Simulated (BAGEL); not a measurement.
# AlCl (aluminium monochloride) at RI-MP2/aug-cc-pVTZ (density fitting with qzvpp-jkfit)

Aim: the energy change on altering one bond length of AlCl (aluminium monochloride) at RI-MP2/aug-cc-pVTZ (density fitting with qzvpp-jkfit), from 2 runs. 

The calculation is run with BAGEL 1.2.2.

3 further runs of the same task are left out: 3 set aside as unsound or not needed.

**Experimental background.**

For the free AlCl molecule, ultraviolet absorption in laser-ablated gas cooled by helium puts the A¹Π(v′=0) ← X¹Σ⁺(v=0) Q branch of Al³⁵Cl, a peak of overlapping lines, at 38237.4877 ± 0.0005 cm⁻¹ [1]. Laser-induced fluorescence in a cryogenic buffer-gas beam used the same Q transitions, at a nominal wavelength of 261.5 nm [2]. A Dunham fit to the absorption data, which cover only the 0–0 and 1–1 bands, gives a minimum-to-minimum energy Tₑ of 38253.22 ± 0.02 cm⁻¹ [1]. The Q-branch peak lies about 16 cm⁻¹ below this, chiefly because the zero-point energy is smaller in the A state.

For the A state, the fit gives harmonic frequencies ωₑ of 452.54 ± 0.05 cm⁻¹ (Al³⁵Cl) and 447.19 ± 0.05 cm⁻¹ (Al³⁷Cl) [1]; anharmonicity puts the fundamentals about 11 cm⁻¹ lower. The rotational constants Bₑ are 0.24535 ± 0.00002 and 0.23958 ± 0.00002 cm⁻¹, respectively [1]. The equilibrium bond length is reported as 2.1220 Å [1], but Bₑ implies a bond about 0.002 Å longer, so the third decimal is doubtful.

For the a³Π₁ state, two experimental Tₑ values quoted from earlier work are 24593.84 and 24855.46 cm⁻¹ [1]. Their difference is close to the zero-point energy of the triplet state, so the higher value may refer to its v=0 level, counted from the ground-state minimum, rather than to its own minimum. The same two experiments give a³Π₁–a³Π₀ splittings of 65.84 and 62.36 cm⁻¹, and a³Π₂–a³Π₁ splittings of 64.16 and 64.29 cm⁻¹ [1]; the spread is thus much larger for the lower interval.

Sources

[1] "Spectroscopy on the $A^1\Pi \leftarrow X^1\Sigma^+$ Transition of Buffer-Gas Cooled AlCl" (2021, arXiv:2105.01211)
[2] "Low Duty Cycle Pulsed UV Technique for Spectroscopy of Aluminum Monochloride" (2024, arXiv:2406.03483)

The runs below aren't set against these values.

## 1. The structure to begin with

The species is AlCl (2 atoms), meant as a singlet with charge 0. SMILES: `[Al][Cl]`. Geometry: the measured bond length.

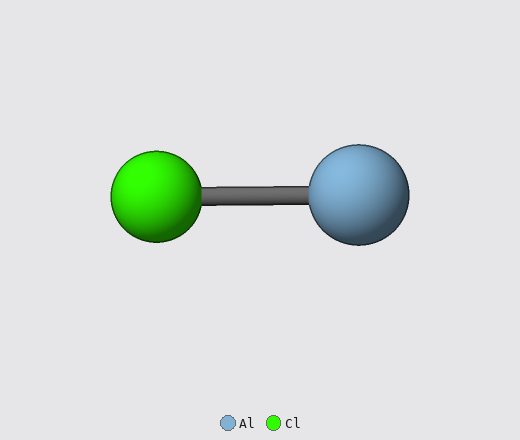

Viewed from a chosen angle; aluminium light blue, chlorine green.

## 2. The energy at RI-MP2/aug-cc-pVTZ (density fitting with qzvpp-jkfit)

Input file calc.json:

```json
{ "bagel" : [

{
  "title" : "molecule",
  "basis" : "aug-cc-pvtz.json",
  "df_basis" : "qzvpp-jkfit",
  "angstrom" : "true",
  "geometry" : [
    { "atom" : "Al", "xyz" : [    0.000000,    0.000000,    0.000000 ] },
    { "atom" : "Cl", "xyz" : [    0.000000,    0.000000,    2.130113 ] }
  ]
},
{ "title" : "hf" },
{ "title" : "mp2", "ncore" : 10 }

]}
```

The basis set aug-cc-pVTZ is read from a file made from the Basis Set Exchange's data (not shown).

The run is started by

```bash
BAGEL_NUM_THREADS=1 BAGEL calc.json > calc.out
```

Output:

```text
* using 1 threads per process

  ===============================================================
  ===============================================================

  *** Geometry ***

  { "atom" : "Al", "xyz" : [      0.000000,      0.000000,      0.000000 ] },
  { "atom" : "Cl", "xyz" : [      0.000000,      0.000000,      4.025330 ] },

  Number of auxiliary basis functions:      256

  Since a DF basis is specified, we compute 2- and 3-index integrals:
    o Being stored without compression. Storage requirement is 0.020 GB

  Number of basis functions:      100
  Number of electrons      :       30

    * METHOD: MOLECULE                             0.09

  *** RHF ***

  === Nuclear Repulsion ===
    54.9023284483

      * DIIS with orbital gradients will be used.

  === RHF iteration (aug-cc-pvtz.json) ===
      0       -701.46457603          0.00771135           0.02
      1       -701.50345804          0.00362012           0.02
      2       -701.51054184          0.00066139           0.02
      3       -701.51107518          0.00013927           0.02
      4       -701.51109508          0.00004869           0.02
      5       -701.51109783          0.00001340           0.02
      6       -701.51109802          0.00000219           0.02
      7       -701.51109803          0.00000054           0.02
      8       -701.51109803          0.00000022           0.02
      9       -701.51109803          0.00000004           0.02
     10       -701.51109803          0.00000001           0.02
     11       -701.51109803          0.00000000           0.02
    * SCF iteration converged.

    * Permanent dipole moment:
           (    0.000000,     0.000000,     0.583394) a.u.

    * METHOD: HF                                   0.40

  *** RHF ***

  === Nuclear Repulsion ===
    54.9023284483

      * DIIS with orbital gradients will be used.

  === RHF iteration (aug-cc-pvtz.json) ===
      0       -701.51109803          0.00000000           0.02
    * SCF iteration converged.

    * Permanent dipole moment:
           (    0.000000,     0.000000,     0.583394) a.u.

  === DF-MP2 calculation ===

    * freezing 10 orbitals
    * 3-index integral transformation done
    * assembly done

      MP2 correlation energy:   -0.2462982145      0.01

      MP2 total energy:       -701.7573962406

    * METHOD: MP2                                  0.06

  ===============================================================
```

It took 0.68 s on 1 thread of Arm Neoverse V1, shared host.

## 3. The distorted shape

Input file calc.json:

```json
{ "bagel": [

{
  "title": "molecule",
  "basis": "aug-cc-pvtz.json",
  "df_basis": "qzvpp-jkfit",
  "angstrom": true,
  "geometry": [
    { "atom": "Al", "xyz": [       0.000000,       0.000000,      -1.065087 ] },
    { "atom": "Cl", "xyz": [       0.000000,       0.000000,       2.130113 ] }
  ]
},

{
  "title": "hf"
},

{
  "title": "mp2",
  "ncore": 10
}

]}
```

The basis set aug-cc-pVTZ is read from a file made from the Basis Set Exchange's data (not shown).

The run is started by

```bash
BAGEL_NUM_THREADS=1 BAGEL calc.json > calc.out
```

Output:

```text
* using 1 threads per process

  ===============================================================
  ===============================================================

  *** Geometry ***

  { "atom" : "Al", "xyz" : [      0.000000,      0.000000,     -2.012723 ] },
  { "atom" : "Cl", "xyz" : [      0.000000,      0.000000,      4.025330 ] },

  Number of auxiliary basis functions:      256

  Since a DF basis is specified, we compute 2- and 3-index integrals:
    o Being stored without compression. Storage requirement is 0.020 GB

  Number of basis functions:      100
  Number of electrons      :       30

    * METHOD: MOLECULE                             0.09

  *** RHF ***

  === Nuclear Repulsion ===
    36.6012029163

      * DIIS with orbital gradients will be used.

  === RHF iteration (aug-cc-pvtz.json) ===
      0       -701.35934395          0.00944949           0.02
      1       -701.42074905          0.00511729           0.02
      2       -701.43793426          0.00068300           0.02
      3       -701.43859172          0.00016767           0.02
      4       -701.43863864          0.00006909           0.02
      5       -701.43864643          0.00002479           0.02
      6       -701.43864763          0.00000528           0.02
      7       -701.43864768          0.00000075           0.02
      8       -701.43864768          0.00000034           0.02
      9       -701.43864768          0.00000008           0.02
     10       -701.43864768          0.00000002           0.02
     11       -701.43864768          0.00000001           0.02
    * SCF iteration converged.

    * Permanent dipole moment:
           (    0.000000,     0.000000,     3.847722) a.u.

    * METHOD: HF                                   0.40

  *** RHF ***

  === Nuclear Repulsion ===
    36.6012029163

      * DIIS with orbital gradients will be used.

  === RHF iteration (aug-cc-pvtz.json) ===
      0       -701.43864768          0.00000000           0.02
    * SCF iteration converged.

    * Permanent dipole moment:
           (    0.000000,     0.000000,     3.847721) a.u.

  === DF-MP2 calculation ===

    * freezing 10 orbitals
    * 3-index integral transformation done
    * assembly done

      MP2 correlation energy:   -0.2435550641      0.01

      MP2 total energy:       -701.6822027479

    * METHOD: MP2                                  0.06

  ===============================================================
```

Run time: 0.68 s. Hardware: 1 thread of Arm Neoverse V1, shared host.

## 4. What came out

At RI-MP2/aug-cc-pVTZ (density fitting with qzvpp-jkfit), 10 core orbitals frozen:

| quantity | value |
| --- | --- |
| first shape: total energy | -701.75740 Eh |
| first shape: correlation energy (10 core orbitals frozen) | -246.3 mEh |
| distorted shape: total energy | -701.68220 Eh |
| distorted shape: correlation energy (10 core orbitals frozen) | -243.6 mEh |
| energy change with the Al1–Cl2 bond stretched from 2.130 to 3.195 Å | 2.046 eV |

With the Al1–Cl2 bond stretched from 2.130 to 3.195 Å the energy rises by 2.05 eV (197 kJ/mol). The first shape isn't relaxed at this level, so the change isn't measured from a minimum.
